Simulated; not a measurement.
# Ca: vibrational heat capacity

Calcium (Ca, space group Fm3̄m, No. 225); a = 5.526 Å. The phonons behind the curve were computed with PBE from force constants that density-functional perturbation theory gave on 4 × 4 × 4 wavevectors (a plane-wave cutoff of 762 eV and 12 × 12 × 12 k-points), at the computed lattice constants.

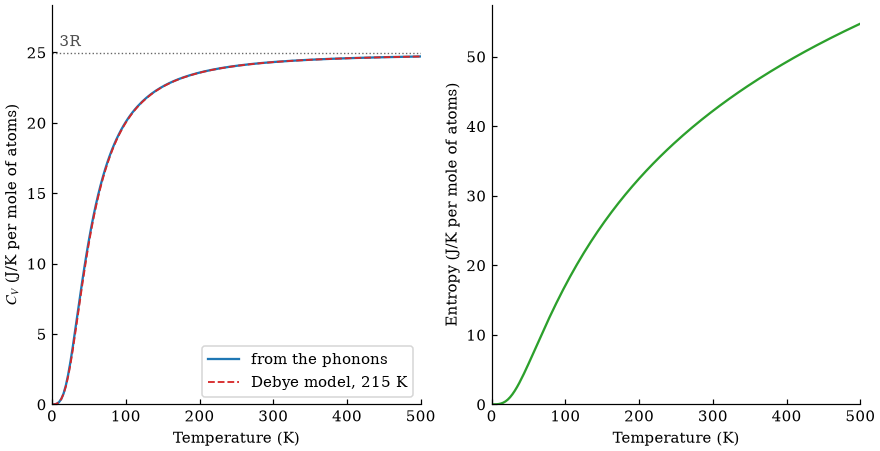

At 300 K the heat capacity is 24.3 J/K per mole of atoms, 97 % of the classical 3R = 24.9. Half of 3R is reached at 53 K and 90 % at 146 K. The highest phonon frequency is 164 cm⁻¹, which corresponds to 236 K: far below that temperature the stiffest modes are hardly excited. The dashed line is a Debye model with 215 K, taken from the second moment of the spectrum. It departs most near 38 K, where it is 0.3 J/K lower than the sum over the computed modes. The vibrational entropy at 300 K is 42.2 J/K per mole of atoms. All of this is harmonic, at constant volume.

Measured cost: 83 s on 4 threads of Intel Xeon at 2.70GHz, shared host (DFPT phonons, PBE, Ca, 1 atom, k-mesh 12×12×12, cutoff 761.9 eV, q-mesh 4×4×4).
